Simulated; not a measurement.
**Cl_O in SnO2 (P4_2/mnm), charge 0**

Aim: the structure, spin and electronic states of Cl_O in SnO2 (P4_2/mnm) with charge 0. The model is a cell of 72 host atoms with 1 O taken out and 1 Cl put in.

Calculated with an electronic-structure code; plane-wave PAW DFT, r2SCAN; relaxation and single points of a defect supercell.

## Step 1: The structure

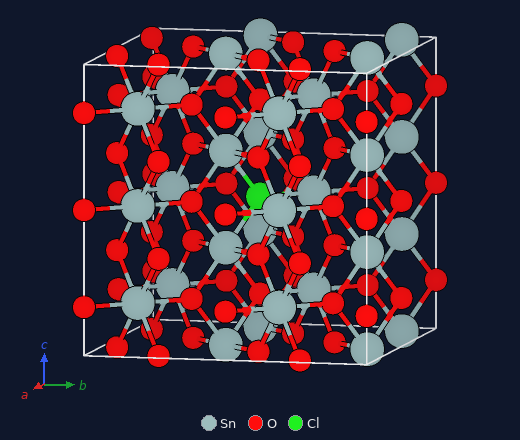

The cell as given, slightly off an axis (tin teal, oxygen red, chlorine green). Bonds to atoms that aren't drawn are left out. Some periodic images of atoms are drawn too.

The cell holds 72 atoms: 24 Sn, 47 O and 1 Cl. Cell: a = 9.516 Å, b = 9.516 Å, c = 9.602 Å, α = 90.0°, β = 90.0°, γ = 90.0°. It derives from SnO2 (space group P4_2/mnm). Nearest the centre at fractional (0.403, 0.597, 0.500): Cl28 at 0.00 Å, Sn25 at 2.06 Å, Sn62 at 2.07 Å, Sn68 at 2.07 Å, O45 at 2.61 Å, O65 at 2.92 Å, O71 at 2.92 Å, O30 at 2.92 Å.

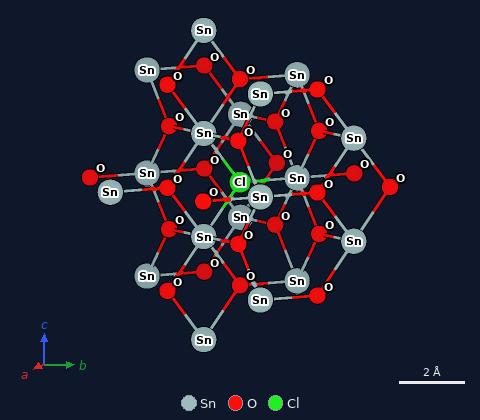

The atoms within 5 Å of the centre.

Coordinates:

```xyz
72
Lattice="9.5155 0.0000 0.0000 0.0000 9.5155 0.0000 0.0000 0.0000 9.6020" Properties=species:S:1:pos:R:3 pbc="T T T"
Sn    2.3789    2.3789    1.6003
Sn    0.0000    0.0000    0.0000
O     0.9233    3.8345    1.6003
O     3.8345    0.9233    1.6003
O     1.4556    1.4556    0.0000
O     3.3022    3.3022    0.0000
Sn    2.3789    2.3789    4.8010
Sn    0.0000    0.0000    3.2007
O     0.9233    3.8345    4.8010
O     3.8345    0.9233    4.8010
O     1.4556    1.4556    3.2007
O     3.3022    3.3022    3.2007
Sn    2.3789    2.3789    8.0017
Sn    0.0000    0.0000    6.4014
O     0.9233    3.8345    8.0017
O     3.8345    0.9233    8.0017
O     1.4556    1.4556    6.4014
O     3.3022    3.3022    6.4014
Sn    2.3789    7.1366    1.6003
Sn    0.0000    4.7578    0.0000
O     0.9233    8.5922    1.6003
O     3.8345    5.6810    1.6003
O     1.4556    6.2134    0.0000
O     3.3022    8.0599    0.0000
Sn    2.3789    7.1366    4.8010
Sn    0.0000    4.7578    3.2007
O     0.9233    8.5922    4.8010
Cl    3.8345    5.6810    4.8010
O     1.4556    6.2134    3.2007
O     3.3022    8.0599    3.2007
Sn    2.3789    7.1366    8.0017
Sn    0.0000    4.7578    6.4014
O     0.9233    8.5922    8.0017
O     3.8345    5.6810    8.0017
O     1.4556    6.2134    6.4014
O     3.3022    8.0599    6.4014
Sn    7.1366    2.3789    1.6003
Sn    4.7578    0.0000    0.0000
O     5.6810    3.8345    1.6003
O     8.5922    0.9233    1.6003
O     6.2134    1.4556    0.0000
O     8.0599    3.3022    0.0000
Sn    7.1366    2.3789    4.8010
Sn    4.7578    0.0000    3.2007
O     5.6810    3.8345    4.8010
O     8.5922    0.9233    4.8010
O     6.2134    1.4556    3.2007
O     8.0599    3.3022    3.2007
Sn    7.1366    2.3789    8.0017
Sn    4.7578    0.0000    6.4014
O     5.6810    3.8345    8.0017
O     8.5922    0.9233    8.0017
O     6.2134    1.4556    6.4014
O     8.0599    3.3022    6.4014
Sn    7.1366    7.1366    1.6003
Sn    4.7578    4.7578    0.0000
O     5.6810    8.5922    1.6003
O     8.5922    5.6810    1.6003
O     6.2134    6.2134    0.0000
O     8.0599    8.0599    0.0000
Sn    7.1366    7.1366    4.8010
Sn    4.7578    4.7578    3.2007
O     5.6810    8.5922    4.8010
O     8.5922    5.6810    4.8010
O     6.2134    6.2134    3.2007
O     8.0599    8.0599    3.2007
Sn    7.1366    7.1366    8.0017
Sn    4.7578    4.7578    6.4014
O     5.6810    8.5922    8.0017
O     8.5922    5.6810    8.0017
O     6.2134    6.2134    6.4014
O     8.0599    8.0599    6.4014
```

Screening for the image-charge correction: ε∞ = (4.60, 4.60, 4.91), ε0 = (13.48, 13.48, 10.42), from a response run on this crystal (DFPT, PBEsol) at that run's own cell.

The cell's shortest repeat is 9.5 Å.

The total moment is held at 1 μB.

## Step 2: Relaxing the atoms, r2SCAN

Random displacements of about 0.05 Å break the site symmetry at the start, so that the relaxation can reach a distorted minimum if there is one. Forces are taken at one point at (¼, ¼, ¼). The electron count is odd, so at least one spin is unpaired; this run locks the moment at 1 μB.

Contents of q0_M1.relax/input.yaml:

```yaml
crystal:
  lattice:
    - [4.75775154, 0.0, 0.0]
    - [0.0, 4.75775154, 0.0]
    - [0.0, 0.0, 3.20068146]
  atoms:
    - { symbol: Sn, position: [0.5, 0.5, 0.5] }
    - { symbol: Sn, position: [0.0, 0.0, 0.0] }
    - { symbol: O, position: [0.19405723, 0.80594277, 0.5] }
    - { symbol: O, position: [0.80594277, 0.19405723, 0.5] }
    - { symbol: O, position: [0.30594277, 0.30594277, 0.0] }
    - { symbol: O, position: [0.69405723, 0.69405723, 0.0] }
  supercell: [2, 2, 3]
  defects: [{ substitution: { at: 27, symbol: Cl } }]
basis:
  ecutwfc: 500
  xc_grid: 2
hamiltonian:
  xc: r2scan
  pseudopotentials: { kind: paw, paw: { folder: soft_1 } }
kpoints:
  mp_grid: { grid: [1, 1, 1], shift: [0.25, 0.25, 0.25] }
magnetization:
  spin_polarized: true
  initial_magnetization: 1
  spin_locking: { lock_magnetization: hard }
scf:
  occupations: { method: fixed }
  max_iter: 100
output:
  forces: true
  charged_corrections: { epsilon: [4.6, 4.6, 4.91], static_epsilon: [13.48, 13.48, 10.42] }
relax:
  f_tol: 0.02
  max_steps: 80
  random_displacement: { amplitude: 0.05, seed: 1008 }
checkpoint:
  write: "../q0_M1.relax.run"
  compress: false
  write_wavefunctions: true
  write_every: 100000
```

The run is started by

```bash
$ dft run input.yaml --threads 4 --pin off --max-ram 15073MiB --backend cpu --events-out ev --progress --plain --runs-dir out
```

Numbers of over 12 decimals in the logs are rounded to 6 here.

What it wrote:

```text
[... repeated set-up lines and file paths are left out, and long positions are rounded to six places ...]
Warning: This run holds its total moment fixed (magnetization.spin_locking.lock_magnetization: hard) and mixes its density by anderson or broyden (scf.mixing.algorithm, typed or taken by auto). [...]
Engine: dft, x86_64-unknown-linux-gnu
Pseudopotentials: kind: paw
Pseudopotential: Sn, paw, valence charge 14, recommended cutoff 500 eV (meta_gga), soft_1/Sn.paw
Pseudopotential: O, paw, valence charge 6, recommended cutoff 500 eV (meta_gga), soft_1/O.paw
Pseudopotential: Cl, paw, valence charge 7, recommended cutoff 500 eV (meta_gga), soft_1/Cl.paw
Functional definition: r2SCAN
  parameter k0 = 0.174
  parameter k1 = 0.065
  parameter a1 = 4.9479
  exchange = r2scan_x(k0 = k0, k1 = k1, a1 = a1)
  correlation = r2scan_c
Crystal: 72 atoms, lattice volume = 869.415 Å³
Basis set: ecut = 500 eV, 22119 PW (Γ), exchange–correlation on 144×144×144 points (8 copies of the dense FFT grid, shifted against one another)
Bands: 385, of which v1, the nominal top of the filled ones, is band 313 counted from 1 (312 counted from 0)
Symmetry: 1 space group operations
k-points: 1
Non-local potential: Sn, projectors of the file, l = 0: 2, l = 1: 2, l = 2: 2, l = 3: 1
Non-local potential: O, projectors of the file, l = 0: 2, l = 1: 2, l = 2: 1
Non-local potential: Cl, projectors of the file, l = 0: 2, l = 1: 2, l = 2: 1
PAW form: soft (Blöchl's): semilocal exchange-correlation on the pseudo side does not see the compensation charge
PAW frozen core: Sn, regenerated for the run's functional (the file was generated under x = pbe(κ = 0.804, μ = 0.219515), c = pbe(β = 0.066725))
PAW frozen core: O, regenerated for the run's functional (the file was generated under x = pbe(κ = 0.804, μ = 0.219515), c = pbe(β = 0.066725))
PAW frozen core: Cl, regenerated for the run's functional (the file was generated under x = pbe(κ = 0.804, μ = 0.219515), c = pbe(β = 0.066725))
PAW one-centre angular grid: Sn, 590 points (default); XC on 160 Gauss nodes
PAW one-centre angular grid: O, 302 points (default); XC on 160 Gauss nodes
PAW one-centre angular grid: Cl, 302 points (default); XC on 160 Gauss nodes
Initial density: superposition of atomic densities (chi_scale 0.1, normalization cell, long waves kept (reshape's long-wave potential 0.15 eV rms))
Starting moments: Σ|m| = 1 μB on 72 of 72 sites
Initial wavefunctions: pseudopotential atomic-orbital guess
Functional: x = r2scan, c = r2scan; τ floored in thin density (d = 2e-4 eV/Å³)
SCF iter   1: F=—  HF=-172740.387012 eV  |F-HF|=—  |Δ(HF+E_count)|=         —  Δρ=4.19e-2 (↑4.09e-2 ↓4.19e-2)  dr2=4.86e1  dr2_τ=1.55e0  dr2_m=4.90e-3  M=1.000 μB ∫|m|=1.014 μB  β_m=1.20  ethr=3.10e-3  ⟨swp⟩=4.0  Hψ=2473  notcnv=0  defer=138
preconditioner: auto → Resta (q_TF=auto, 2.582 Å⁻¹)  ε∞=3.2  [insulator: Δε(μ)=1.498 eV  Ē_g=21.144 eV  n_scr=250 (ndim 8)  ℏωp=31.5 eV  f_vac=0.000  ε∞_Penn≈3.2]
spin=Collinear: Resta preconditioning applied to the charge; magnetization (m = ρ↑ − ρ↓) channel mixes plain (no charge-response kernel on spin).
SCF iter   2: F=—  HF=-172736.485958 eV  |F-HF|=—  |Δ(HF+E_count)|=    3.90e0  Δρ=2.68e-2 (↑2.68e-2 ↓2.67e-2)  dr2=1.82e1  dr2_τ=1.29e-1  dr2_m=6.51e-5  M=1.000 μB ∫|m|=1.060 μB  β_m=1.20  ethr=3.10e-3  ⟨swp⟩=3.0  Hψ=1343  notcnv=0  defer=138  κ⁻¹=1.0e0(r=1)
SCF iter   3: F=—  HF=-172736.705564 eV  |F-HF|=—  |Δ(HF+E_count)|=   2.20e-1  Δρ=1.36e-2 (↑1.35e-2 ↓1.36e-2)  dr2=3.28e0  dr2_τ=4.51e-2  dr2_m=1.57e-4  M=1.000 μB ∫|m|=1.090 μB  β_m=1.20  ethr=2.90e-3  ⟨swp⟩=3.0  Hψ=897  notcnv=0  defer=139  κ⁻¹=8.3e-2(r=2)
SCF iter   4: F=—  HF=-172737.017093 eV  |F-HF|=—  |Δ(HF+E_count)|=   3.12e-1  Δρ=6.70e-3 (↑6.70e-3 ↓6.52e-3)  dr2=6.33e-1  dr2_τ=1.68e-2  dr2_m=2.20e-4  M=1.000 μB ∫|m|=1.085 μB  β_m=1.20  ethr=5.24e-4  ⟨swp⟩=4.0  Hψ=1476  notcnv=0  defer=140  κ⁻¹=1.3e-2(r=3)
SCF iter   5: F=—  HF=-172737.115727 eV  |F-HF|=—  |Δ(HF+E_count)|=   9.86e-2  Δρ=1.28e-3 (↑1.28e-3 ↓1.17e-3)  dr2=3.04e-2  dr2_τ=6.09e-4  dr2_m=1.35e-4  M=1.000 μB ∫|m|=1.072 μB  β_m=1.20  ethr=1.01e-4  ⟨swp⟩=2.0  Hψ=925  notcnv=0  defer=141  κ⁻¹=3.1e-4(r=4)
SCF iter   6: F=—  HF=-172737.128089 eV  |F-HF|=—  |Δ(HF+E_count)|=   1.24e-2  Δρ=7.95e-4 (↑7.51e-4 ↓7.95e-4)  dr2=8.96e-3  dr2_τ=2.85e-4  dr2_m=9.74e-5  M=1.000 μB ∫|m|=1.080 μB  β_m=1.20  ethr=4.87e-6  ⟨swp⟩=2.5  Hψ=1239  notcnv=0  defer=141  κ⁻¹=1.9e-4(r=5)
SCF iter   7: F=—  HF=-172737.134474 eV  |F-HF|=—  |Δ(HF+E_count)|=   6.38e-3  Δρ=2.36e-4 (↑2.36e-4 ↓2.33e-4)  dr2=9.85e-4  dr2_τ=2.50e-5  dr2_m=7.58e-6  M=1.000 μB ∫|m|=1.078 μB  β_m=1.20  ethr=1.43e-6  ⟨swp⟩=2.0  Hψ=1399  notcnv=0  defer=141  κ⁻¹=1.8e-5(r=6)
SCF iter   8: F=—  HF=-172737.134683 eV  |F-HF|=—  |Δ(HF+E_count)|=   2.09e-4  Δρ=1.34e-4 (↑1.34e-4 ↓1.16e-4)  dr2=2.72e-4  dr2_τ=8.02e-6  dr2_m=3.24e-6  M=1.000 μB ∫|m|=1.075 μB  β_m=1.20  ethr=1.58e-7  ⟨swp⟩=2.0  Hψ=940  notcnv=0  defer=141  κ⁻¹=7.9e-6(r=7)
SCF iter   9: F=—  HF=-172737.134675 eV  |F-HF|=—  |Δ(HF+E_count)|=   7.85e-6  Δρ=3.52e-5 (↑3.52e-5 ↓2.83e-5)  dr2=1.71e-5  dr2_τ=6.30e-7  dr2_m=1.08e-6  M=1.000 μB ∫|m|=1.076 μB  β_m=1.20  ethr=4.35e-8  ⟨swp⟩=2.0  Hψ=1260  notcnv=0  defer=141  κ⁻¹=1.1e-6(r=8)
SCF iter  10: F=-172737.134690 eV  HF=-172737.134689 eV  |F-HF|=1.04e-6  |Δ(HF+E_count)|=   1.32e-5  Δρ=1.64e-5 (↑1.64e-5 ↓1.58e-5)  dr2=3.54e-6  dr2_τ=1.43e-7  dr2_m=4.42e-8  M=1.000 μB ∫|m|=1.076 μB  ethr=1.60e-9  ⟨swp⟩=4.0  Hψ=2271  notcnv=0
SCF 1 converged in 10 iterations: F = -172737.134690 eV  dr2 = 3.54e-6
  greatest PAW one-centre occupation: 0.996 electrons in one spin orbital (limit 2), on the Sn atom at site 37 (counted from 0), in its partial waves of l = 2
relax step   1: F+E_penalty+E_count = -172737.13468962 eV  Δ(F+E_penalty+E_count) = +0.000e0 eV  max|allowed force component| = 9.928e0 eV/Å  Δτ_max = 0.0000 Å  (10 SCF iters, dr2 threshold 1.00e-5 eV, accepted)
[... the SCF cycles and remarks between the steps are left out from here to the last step ...]
relax step   2: F+E_penalty+E_count = -172742.14295196 eV  Δ(F+E_penalty+E_count) = -5.008e0 eV  max|allowed force component| = 3.087e0 eV/Å  Δτ_max = 0.1949 Å  (7 SCF iters, dr2 threshold 1.00e-4 eV, accepted)
relax step   3: F+E_penalty+E_count = -172743.77222915 eV  Δ(F+E_penalty+E_count) = -1.629e0 eV  max|allowed force component| = 6.392e-1 eV/Å  Δτ_max = 0.1753 Å  (9 SCF iters, dr2 threshold 1.00e-4 eV, accepted)
relax step   4: F+E_penalty+E_count = -172743.80636129 eV  Δ(F+E_penalty+E_count) = -3.413e-2 eV  max|allowed force component| = 2.597e-1 eV/Å  Δτ_max = 0.0429 Å  (6 SCF iters, dr2 threshold 2.55e-5 eV, accepted)
relax step   5: F+E_penalty+E_count = -172743.81095983 eV  Δ(F+E_penalty+E_count) = -4.599e-3 eV  max|allowed force component| = 1.997e-2 eV/Å  Δτ_max = 0.0066 Å  (6 SCF iters, dr2 threshold 4.22e-6 eV, accepted)
iter 1 solved again at ethr=1.00e-10 eV; its pass at ethr=3.10e-3 eV (dr2=6.25e-7 eV) is discarded
SCF iter   1: F=—  HF=-172743.810960 eV  |F-HF|=—  |Δ(HF+E_count)|=         —  Δρ=5.04e-6 (↑4.87e-6 ↓5.04e-6)  dr2=6.27e-7  dr2_τ=9.91e-9  dr2_m=1.02e-8  M=1.000 μB ∫|m|=1.076 μB  β_m=1.20  ethr=1.00e-10  ⟨swp⟩=1.0  Hψ=1930  notcnv=0  defer=137
SCF iter   2: F=—  HF=-172743.810960 eV  |F-HF|=—  |Δ(HF+E_count)|=   1.75e-7  Δρ=3.29e-6 (↑3.28e-6 ↓3.29e-6)  dr2=2.98e-7  dr2_τ=4.17e-9  dr2_m=2.85e-10  M=1.000 μB ∫|m|=1.076 μB  β_m=1.20  ethr=1.00e-10  ⟨swp⟩=2.0  Hψ=1062  notcnv=0  defer=137  κ⁻¹=1.0e0(r=1)
SCF iter   3: F=—  HF=-172743.810960 eV  |F-HF|=—  |Δ(HF+E_count)|=   2.22e-7  Δρ=1.75e-6 (↑1.75e-6 ↓1.72e-6)  dr2=8.74e-8  dr2_τ=1.10e-9  dr2_m=6.50e-10  M=1.000 μB ∫|m|=1.076 μB  β_m=1.20  ethr=1.60e-11  ⟨swp⟩=2.0  Hψ=2619  notcnv=0  κ⁻¹=9.6e-2(r=2)
SCF iter   4: F=-172743.810960 eV  HF=-172743.810960 eV  |F-HF|=6.98e-9  |Δ(HF+E_count)|=   7.42e-8  Δρ=9.54e-7 (↑9.39e-7 ↓9.54e-7)  dr2=2.55e-8  dr2_τ=2.10e-10  dr2_m=3.57e-10  M=1.000 μB ∫|m|=1.076 μB  ethr=1.40e-11  ⟨swp⟩=3.0  Hψ=1989  notcnv=0
SCF 6 converged in 4 iterations: F = -172743.810960 eV  dr2 = 2.55e-8
relax step   6: F+E_penalty+E_count = -172743.81096006 eV  Δ(F+E_penalty+E_count) = -2.342e-7 eV  max|allowed force component| = 1.976e-2 eV/Å  Δτ_max = 0.0000 Å  (4 SCF iters, accepted)
NSCF: frozen V_eff on 1 k-points
the band table was solved once a step of the walk had ended and its energy, with any forces and stress, was formed, with the checks that follow a solve (3335 applications of the Hamiltonian). They found nothing against the state; [...]
iter 1 solved again at ethr=4.10e-12 eV; its pass at ethr=3.10e-3 eV (dr2=2.56e-8 eV) is discarded
SCF iter   1: F=—  HF=-172743.810960 eV  |F-HF|=—  |Δ(HF+E_count)|=         —  Δρ=9.53e-7 (↑9.38e-7 ↓9.53e-7)  dr2=2.54e-8  dr2_τ=2.10e-10  dr2_m=3.57e-10  M=1.000 μB ∫|m|=1.076 μB  β_m=1.20  ethr=4.10e-12  ⟨swp⟩=1.0  Hψ=2138  notcnv=0
SCF iter   2: F=-172743.810960 eV  HF=-172743.810960 eV  |F-HF|=4.42e-9  |Δ(HF+E_count)|=   4.13e-9  Δρ=7.02e-7 (↑7.02e-7 ↓7.01e-7)  dr2=1.53e-8  dr2_τ=1.14e-10  dr2_m=1.33e-11  M=1.000 μB ∫|m|=1.076 μB  ethr=4.07e-12  ⟨swp⟩=2.0  Hψ=1403  notcnv=0
SCF 7 converged in 2 iterations: F = -172743.810960 eV  dr2 = 1.53e-8
NSCF: frozen V_eff on 1 k-points
the band table was solved once a step of the walk had ended and its energy, with any forces and stress, was formed, with the checks that follow a solve (2427 applications of the Hamiltonian). They found nothing against the state; [...]
SCF converged after 2 iterations
Stability not checked: this state was not tested for a lower state beside it, because the mixer in use, unlike msr1, does not test its closes by its own steps (another_mixer; see scf.mixing.algorithm and scf.lower_state_search)
Magnetization: 1.0000 μB (313.0000 up, 312.0000 down)
Absolute magnetization: 1.0580 μB (∫|ρ↑−ρ↓|, with the PAW one-centre terms)
Spin contamination: 0.0002 ħ² per cell (⟨S²⟩ above its minimum at these occupations)
Per-site moments (μB) at R_I (Å): [(0.00735722, 0.847655), (0.00596797, 0.842050), (0.00685829, 0.848808), [... 69 left out ...]
Free energy (F): -172743.810960 eV
Harris-Foulkes:  -172743.810960 eV  (|F-HF|=4.42e-9)
Internal energy: -172743.810960 eV  (E = F + TS)
E sigma→0 (E₀):  -172743.810960 eV
Fermi energy:    11.915578 (↑ 11.915578, ↓ 8.937045) eV
--- Per-component energies (eV) ---
  E_band       = -1827.315940
  E_kinetic    = 12263.298616
  E_local      = -38115.629746  (includes V_loc(G=0)·N_el)
  E_nonlocal   = 5958.086150
  E_hartree    = 17443.243315
  E_xc         = -6197.588903
  E_vxc        = -6949.947075  (∫ρ·V_xc dr)
  E_paw        = -114022.765053  (= ΣΔE_a)
  E_vpaw       = -10303.199701  (= ΣTr[D̂ρ^β])
  E_aug_tail   = 0.014825  (compensation charges beyond the density's cutoff)
  E_vtau       = 433.573946  (kinetic-family band-sum trace: ∫τ·v_τ [+ j·A + Jᵃ·Aᵃ] dr)
  E_ewald      = -50088.480233
  E_core_change = 16.010069  (= ΣΔE_core)
  E_smearing   = -0.000000  (= −TS)
  E_closure    = -0.000000  (closes the sum)
  Σ components = -172743.810960   (vs F -172743.810960, Δ=0.00e0)
--- Forces (eV/Å), atoms counted from 1 ---
  atom   1  Sn    -0.00612819     0.00017899    -0.01265140
  atom   2  Sn    -0.00387909     0.00541390     0.00177045
  [... 22 atoms left out ...]
  atom  25  Sn    -0.00665241    -0.00233066    -0.00219613
  [... 2 atoms left out ...]
  atom  28  Cl    -0.00190319    -0.00007370    -0.00318789
  atom  29  O      0.00040257     0.00311114     0.00479426
  [... 5 atoms left out ...]
  atom  35  O      0.00130534     0.00259701    -0.00324464
  atom  36  O     -0.00084654     0.00273338    -0.00040869
  [... 8 atoms left out ...]
  atom  45  O     -0.00608758     0.00517209    -0.00031299
  [... 16 atoms left out ...]
  atom  62  Sn    -0.00193323    -0.00285184    -0.00272634
  [... 2 atoms left out ...]
  atom  65  O     -0.00107695     0.00317914     0.00579806
  [... 2 atoms left out ...]
  atom  68  Sn    -0.00306806     0.00095915     0.00184288
  [... 2 atoms left out ...]
  atom  71  O      0.00044915     0.00430892    -0.00457147
  [... 1 atom left out ...]
  max |Σ_I F_I| component: 1.30e-3 eV/Å
--- Band table (eV) ---
  k-point 0 ↑: bands = ["-12.9514", "-12.7783", "-12.6817", "-12.6229", [... 377 left out ...] "20.9423", "20.9634", "20.9811", "21.0271"]
  k-point 0 ↓: bands = ["-12.9393", "-12.7659", "-12.6686", "-12.6103", [... 377 left out ...] "20.9821", "21.0014", "21.0169", "21.0666"]
--- Relaxed structure (6 steps of the walk, 6 accepted, 0 SCFs on fresh bases) ---
  F+E_penalty+E_count = -172743.81096006 eV   max|allowed force component| = 1.976e-2 eV/Å
  atoms:
    - { symbol: Sn, position: [0.250407, 0.248727, 0.165962] }
    - { symbol: Sn, position: [0.004966, -0.005488, -0.000242] }
    [... 22 atoms left out ...]
    - { symbol: Sn, position: [0.222381, 0.776529, 0.499759] }
    [... 2 atoms left out ...]
    - { symbol: Cl, position: [0.399170, 0.604552, 0.499827] }
    - { symbol: O, position: [0.146146, 0.659711, 0.334800] }
    [... 5 atoms left out ...]
    - { symbol: O, position: [0.146116, 0.659755, 0.664429] }
    - { symbol: O, position: [0.339027, 0.853900, 0.664710] }
    [... 8 atoms left out ...]
    - { symbol: O, position: [0.600056, 0.399019, 0.499763] }
    [... 16 atoms left out ...]
    - { symbol: Sn, position: [0.519827, 0.479595, 0.318444] }
    [... 2 atoms left out ...]
    - { symbol: O, position: [0.657565, 0.644942, 0.331510] }
    [... 2 atoms left out ...]
    - { symbol: Sn, position: [0.519828, 0.479465, 0.681120] }
    [... 2 atoms left out ...]
    - { symbol: O, position: [0.657422, 0.644991, 0.667664] }
    [... 1 atom left out ...]
```

The job ended after 7.9 min (4 threads of Intel Xeon Platinum 8259CL at 2.50GHz (Skylake/Cascade Lake), shared host; peak memory 5 GiB).

[end of part 1 of 2]

[Logs are printed without paths, hosts, clocks, repeated set-up lines and the standing remarks that a program may print on its own settings, such as how far it seeks lower states.]

[Hosts, paths, dates, database ids (printed as entryN), source tags and the programs' standing remarks are cut or masked in the printed files.]

[A defect's name tells the site on which it was built; relaxed atoms can leave that site.]

[For some hosts the program warned that the k-mesh of the response run may be too coarse for force constants and the static dielectric constant; such warnings are not shown here.]
